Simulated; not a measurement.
## Single-point calculation, with input and output: Al3GaN4

System: Al3GaN4 (8 atoms in the cell).
Method: DFT PBEsol, scalar-relativistic, plane waves, PAW, no spin polarisation.

The structure derives from a Materials Project entry. Figures and captions count atoms from 1; the log counts them from 0 in places.

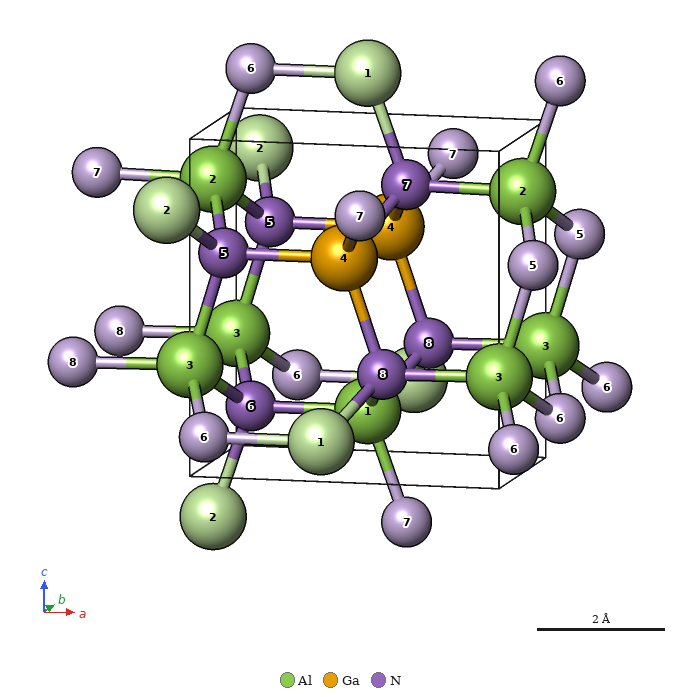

Figure 1. The structure as given in the input (ball-and-stick view of the cell of the calculation, seen slightly off an axis; neighbours outside the cell are drawn fainter; atoms are numbered from 1 in the order of the input). An atom can appear more than once, as a periodic image. Near neighbours in the periodic cell (some may lie outside the picture): Al has 4 N at 1.87 to 1.90 Å; Ga has 4 N at 1.93 to 1.96 Å; N has 3 Al at 1.89 to 1.90 Å and 1 Ga at 1.95 to 1.96 Å; N has 4 Al at 1.90 Å; N has 2 Al at 1.87 to 1.89 Å and 2 Ga at 1.93 Å.

**Input**
```yaml
crystal:
  lattice:
    - [5.0376935905, 0.0, 0.0]
    - [0.0, 3.12543778, 0.0]
    - [-0.0033559659, 0.0, 5.4111720837]
  atoms:
    - { symbol: Al, position: [0.50009873, 0.5, 0.16728039] }
    - { symbol: Al, position: [0.00076357, 0.5, 0.83496431] }
    - { symbol: Al, position: [0.00088655, 0.0, 0.3315828] }
    - { symbol: Ga, position: [0.49971489, 0.0, 0.66616374] }
    - { symbol: "N", position: [0.11013543, 0.0, 0.66629554] }
    - { symbol: "N", position: [0.12258652, 0.5, 0.16717386] }
    - { symbol: "N", position: [0.62590355, 0.5, 0.84127752] }
    - { symbol: "N", position: [0.62350976, 0.0, 0.32526284] }
basis:
  ecutwfc: 420
kpoints:
  mp_grid: { grid: [4, 6, 4] }
hamiltonian:
  xc: pbesol
scf:
  occupations: { method: gaussian, width: 0.1 }
output:
  forces: true
  stress: true
  eigenvalues: true
```

Run as:
```bash
dft run input.yaml --threads 4 --pin off --max-ram 12288MiB --backend cpu --events-out ev --progress --plain --runs-dir out
```

**Output**
```
Engine: dft, x86_64-unknown-linux-gnu
Pseudopotentials: kind: paw
Pseudopotential: Al, paw, valence charge 3, recommended cutoff 420 eV (normal), Al.paw
Pseudopotential: Ga, paw, valence charge 13, recommended cutoff 420 eV (normal), Ga.paw
Pseudopotential: N, paw, valence charge 5, recommended cutoff 420 eV (normal), N.paw
Functional definition: PBEsol
  exchange = pbesol_x
  correlation = pbesol_c
Crystal: 8 atoms, lattice volume = 85.199 Å³
Basis set: ecut = 420 eV, 1681 PW (Γ), exchange–correlation on 72×48×80 points (8 copies of the dense FFT grid, shifted against one another)
Bands: 29, of which v1, the nominal top of the filled ones, is band 21 counted from 1 (20 counted from 0)
Symmetry: 2 space group operations
Space group: Pm (ITA 6), of the structure as read, at distance tolerance 4.4e-5 Å
k-points: 40 of 96 (time reversal used)
Non-local potential: Al, projectors of the file, l = 0: 2, l = 1: 2, l = 2: 1
Non-local potential: Ga, projectors of the file, l = 0: 2, l = 1: 2, l = 2: 3, l = 3: 1
Non-local potential: N, projectors of the file, l = 0: 2, l = 1: 2, l = 2: 1
PAW form: soft (Blöchl's): semilocal exchange-correlation on the pseudo side does not see the compensation charge
PAW frozen core: Al, regenerated for the run's functional, and the local potential with it (the file was generated under x = pbe(κ = 0.804, μ = 0.2195149727645171), c = pbe(β = 0.06672455060314922))
PAW frozen core: Ga, regenerated for the run's functional, and the local potential with it (the file was generated under x = pbe(κ = 0.804, μ = 0.2195149727645171), c = pbe(β = 0.06672455060314922))
PAW frozen core: N, regenerated for the run's functional, and the local potential with it (the file was generated under x = pbe(κ = 0.804, μ = 0.2195149727645171), c = pbe(β = 0.06672455060314922))
PAW one-centre angular grid: Al, 110 points (default); XC on 64 Gauss nodes
PAW one-centre angular grid: Ga, 590 points (default); XC on 64 Gauss nodes
PAW one-centre angular grid: N, 110 points (default); XC on 64 Gauss nodes
Initial density: superposition of atomic densities (neutral atoms: chi_scale 0, normalization atom), corrected by the library's trained network
Initial wavefunctions: pseudopotential atomic-orbital guess
Functional: x = pbesol(κ = 0.804, μ = 0.12345679012345678), c = pbesol(β = 0.046)
SCF iter   1: F=—  HF=-6840.716417 eV  |F-HF|=—  |Δ(HF+E_count)|=         —  Δρ=1.11e-2  dr2=1.09e-1  ethr=1.77e-3  ⟨swp⟩=6.3  Hψ=5659  notcnv=0
preconditioner: auto → Resta (q_TF=auto, 2.425 Å⁻¹)  ε∞=4.2  [insulator: Δε(μ)=3.415 eV  Ē_g=14.611 eV  σ=0.100 eV  W_gap=1.00  n_scr=20 (ndim 8)  ℏωp=26.1 eV  f_vac=0.000  D(μ)=0.00/eV (n_scr^D=0)  ε∞_Penn≈4.2]
SCF iter   2: F=—  HF=-6840.684939 eV  |F-HF|=—  |Δ(HF+E_count)|=   3.15e-2  Δρ=1.76e-3  dr2=2.82e-3  ethr=2.61e-4  ⟨swp⟩=2.3  Hψ=2086  notcnv=0  defer=104
SCF iter   3: F=—  HF=-6840.684496 eV  |F-HF|=—  |Δ(HF+E_count)|=   4.43e-4  Δρ=9.19e-4  dr2=7.58e-4  ethr=6.72e-6  ⟨swp⟩=1.9  Hψ=1441  notcnv=0  defer=73
automatic band count: iteration 3 solves 28 bands in place of 29: the levels show a gap, and the empty bands left out lie too high to hold charge; the band table lists the bands solved (type scf.n_extra_bands for more)
SCF iter   4: F=—  HF=-6840.684360 eV  |F-HF|=—  |Δ(HF+E_count)|=   1.36e-4  Δρ=2.16e-4  dr2=3.71e-5  ethr=1.80e-6  ⟨swp⟩=2.8  Hψ=1865  notcnv=0  defer=73
SCF iter   5: F=—  HF=-6840.684185 eV  |F-HF|=—  |Δ(HF+E_count)|=   1.75e-4  Δρ=9.59e-5  dr2=7.12e-6  ethr=8.82e-8  ⟨swp⟩=2.0  Hψ=1858  notcnv=0  defer=73
SCF iter   6: F=—  HF=-6840.684185 eV  |F-HF|=—  |Δ(HF+E_count)|=   7.04e-8  Δρ=3.03e-5  dr2=9.47e-7  ethr=1.70e-8  ⟨swp⟩=2.0  Hψ=1768  notcnv=0  defer=73
SCF iter   7: F=-6840.684185 eV  HF=-6840.684185 eV  |F-HF|=2.69e-8  |Δ(HF+E_count)|=   1.76e-7  Δρ=8.48e-6  dr2=6.72e-8  ethr=2.38e-10  ⟨swp⟩=7.8  Hψ=5411  notcnv=0
SCF 1 converged in 7 iterations: F = -6840.684185 eV  dr2 = 6.72e-8
  greatest PAW one-centre occupation: 0.995 electrons in one spin orbital (limit 2), on the Ga atom at site 3 (counted from 0), in its partial waves of l = 2
```

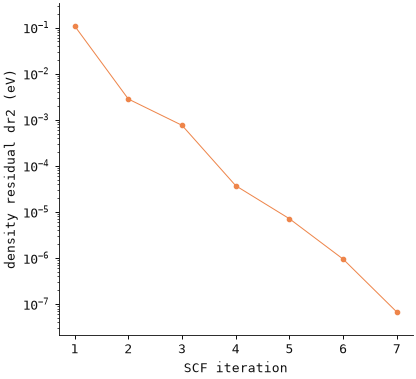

Figure 2. Convergence of the self-consistent field: density residual dr2 against the SCF iteration. The residual falls at every step.

```
SCF converged after 7 iterations
Free energy (F): -6840.684185 eV
Harris-Foulkes:  -6840.684185 eV  (|F-HF|=2.69e-8)
Internal energy: -6840.684185 eV  (E = F + TS)
E sigma→0 (E₀):  -6840.684185 eV
Fermi energy:    9.461710 eV
--- Per-component energies (eV) ---
  E_band       = 23.951757
  E_kinetic    = 723.564669
  E_local      = -3158.450097  (includes V_loc(G=0)·N_el)
  E_nonlocal   = 642.711733
  E_hartree    = 1389.985770
  E_xc         = -429.933778
  E_vxc        = -456.488661  (∫ρ·V_xc dr)
  E_paw        = -3809.440942  (= ΣΔE_a)
  E_vpaw       = -507.349579  (= ΣTr[D̂ρ^β])
  E_aug_tail   = 0.000294  (compensation charges beyond the density's cutoff)
  E_ewald      = -2200.154624
  E_core_change = 1.032790  (= ΣΔE_core)
  E_smearing   = -0.000000  (= −TS)
  E_closure    = -0.000000  (closes the sum)
  Σ components = -6840.684185   (vs F -6840.684185, Δ=0.00e0)
--- Forces (eV/Å), atoms counted from 1 ---
  atom   1  Al    -0.01033416     0.00000000     0.01943040
  atom   2  Al     0.03595784     0.00000000     0.01259878
  atom   3  Al     0.02600242    -0.00000000    -0.01459332
  atom   4  Ga    -0.02156706     0.00000000    -0.00246700
  atom   5  N      0.11069690     0.00000000    -0.00350871
  atom   6  N     -0.00083646     0.00000000     0.00356184
  atom   7  N     -0.09762569    -0.00000000    -0.13690396
  atom   8  N     -0.04227324     0.00000000     0.12189927
  max |Σ_I F_I| component: 2.05e-5 eV/Å
--- Stress (GPa, compression-positive) ---
        0.763826       0.000000      -0.027727
        0.000000       0.850367       0.000000
       -0.027746       0.000000       0.771559
  P = ⅓ Tr σ = 0.7953 GPa (7.953 kbar)
--- Band table (eV; the first three rows and the last of 40) ---
  k-point 0: bands = ["-7.6367", "-6.2806", "-6.2305", "-5.2795", "-5.1838", "-5.0967", "-5.0140", "-4.3439", "-4.0116", "1.3597", "2.0217", "3.3159", "4.1527", "5.4849", "5.8052", "6.7920", "6.8293", "6.9785", "7.6202", "7.7056", "7.7075", "11.2147", "13.1594", "13.5959", "13.7025", "15.3219", "17.5908", "17.9411"]
  k-point 1: bands = ["-7.4530", "-6.4655", "-6.1647", "-5.4767", "-5.1841", "-5.0989", "-5.0140", "-4.4078", "-3.9699", "1.6153", "2.5622", "3.3723", "3.8936", "5.6424", "5.9251", "6.4465", "6.5685", "6.7378", "7.0445", "7.6067", "7.6319", "12.0867", "13.5000", "13.9634", "14.3718", "15.3065", "17.1011", "17.4230"]
  k-point 2: bands = ["-7.0534", "-6.8683", "-6.1295", "-5.6304", "-5.1843", "-5.1035", "-5.0141", "-4.3879", "-4.0183", "2.1772", "2.4749", "3.9272", "4.2598", "4.9952", "5.4195", "5.9974", "6.1414", "7.1461", "7.1659", "7.3007", "7.5107", "13.2095", "13.4933", "14.6643", "15.0834", "15.4918", "15.8391", "16.8444"]
  k-point 39: bands = ["-6.4320", "-5.9621", "-5.7706", "-5.1892", "-5.0885", "-5.0487", "-4.5323", "-4.3708", "-3.8306", "1.2454", "1.9758", "2.0327", "2.1821", "6.0779", "6.0831", "6.1014", "6.1262", "6.1930", "6.2774", "6.2972", "6.5297", "12.3856", "12.7971", "12.8372", "12.8794", "15.4618", "16.6268", "16.6875"]
```

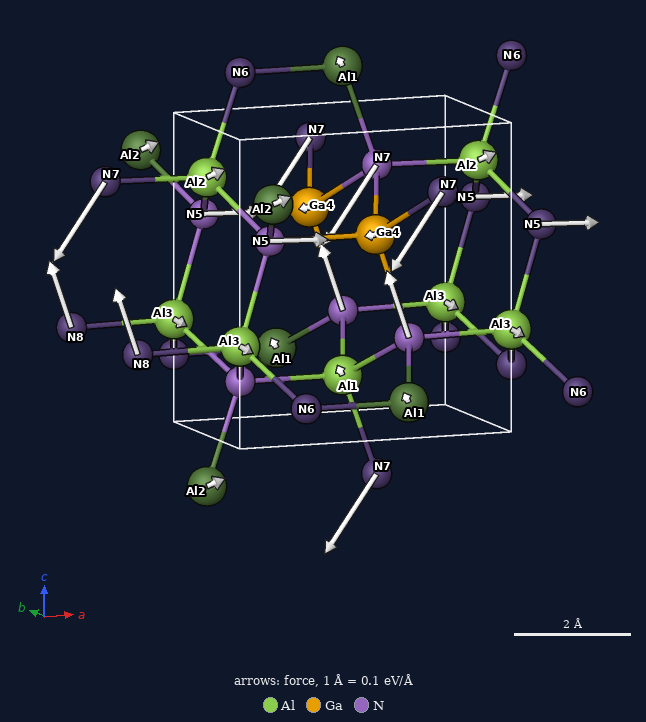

Figure 3. Forces on the atoms as white arrows (ball-and-stick view of the cell of the calculation, seen slightly off an axis; neighbours outside the cell are drawn fainter; atoms are numbered from 1 in the order of the input); the smallest are left out. The largest act on N7 (0.17 eV/Å); N8 (0.13 eV/Å); N5 (0.11 eV/Å). The geometry is not a stationary point of this energy.

**Results in brief**

| quantity | value |
| --- | --- |
| outcome | converged |
| space group (tolerance 0.01 Å) | Pm (6) |
| electrons treated | 42 |
| free energy | −6840.6842 eV |
| Fermi energy | 9.462 eV |
| gap on the k-point mesh | 3.51 eV |
| pressure | 0.80 GPa |
| largest force (length of the vector) | 0.168 eV/Å |
| hardware | 4 threads of AMD EPYC (Zen 3), 32 GiB of memory available, shared host |
| wall time | 2.3 s (CPU time 8.4 s) |
| peak memory | 0.44 GiB |
